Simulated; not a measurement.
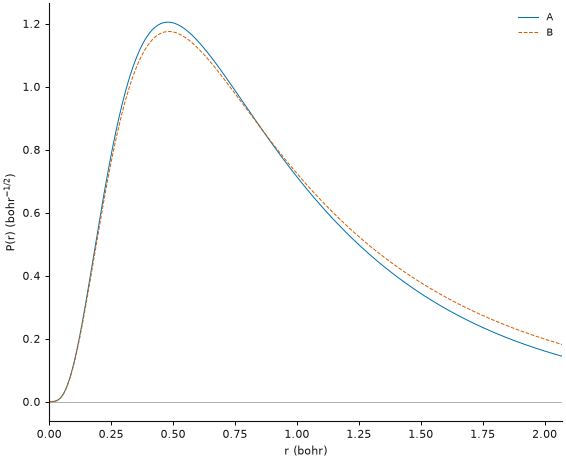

Two charge states of ytterbium were computed: Yb³⁺ in [Xe] 4f13 (4f5/2: 6, 4f7/2: 7); Yb⁴⁺ in [Xe] 4f12 (4f5/2: 6, 4f7/2: 6). Theory: Dirac Kohn-Sham, BLYP, spin-unpolarised, spherical densities, finite nucleus (computed with the in-house radial solver).

The plot shows P(r) = r R(r) of the 4f7/2 orbital in both runs (large components where relativistic).

Which curve belongs to which run?

A is Yb⁴⁺ in [Xe] 4f12 (4f5/2: 6, 4f7/2: 6) (⟨r⟩ = 0.703 bohr, eigenvalue −56.1 eV); B is Yb³⁺ in [Xe] 4f13 (4f5/2: 6, 4f7/2: 7) (⟨r⟩ = 0.740 bohr, eigenvalue −35.1 eV). Fewer electrons screen less, so the orbital shrinks.

Of two timed runs behind this, the shorter took 0.2 s of wall time and the longer 0.21 s, on one thread (processor not recorded).
